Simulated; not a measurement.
# WS₂: infrared lines

Tungstenite (WS₂, space group R3m, No. 160), with a = 3.147 Å and c = 19.127 Å. Zone-centre modes computed with PBEsol by linear response (a plane-wave cutoff of 420 eV and 9 × 9 × 9 k-points), at the computed lattice constants. Each line is drawn with a width of 8 cm⁻¹, chosen for the plot; the lines are those of transverse modes, and the longitudinal ones of polar modes lie higher.

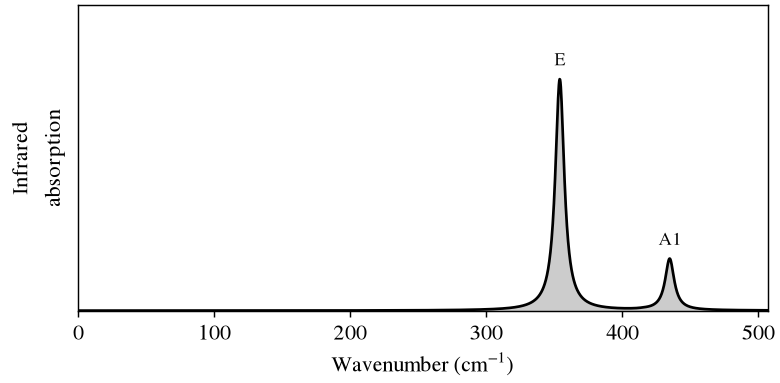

**At which wavenumber is the strongest infrared line?** 354.2 cm⁻¹.

**How many lines does the infrared spectrum show, counting those above 3 % of the strongest?** Two, although there are 6 optical modes at the zone centre.

| frequency (cm⁻¹) | modes | symmetry | infrared (strongest = 100) |
| --- | --- | --- | --- |
| 295.8 | 2 | E | 0 |
| 354.2 | 2 | E | 100 |
| 416.2 | 1 | A1 | 0.1 |
| 435.0 | 1 | A1 | 22 |

The run (DFPT phonons, PBEsol, WS2, 3 atoms, k-mesh 9×9×9, cutoff 420 eV) took 32 s on 8 threads of Intel Xeon 6975P-C (Granite Rapids), shared host.
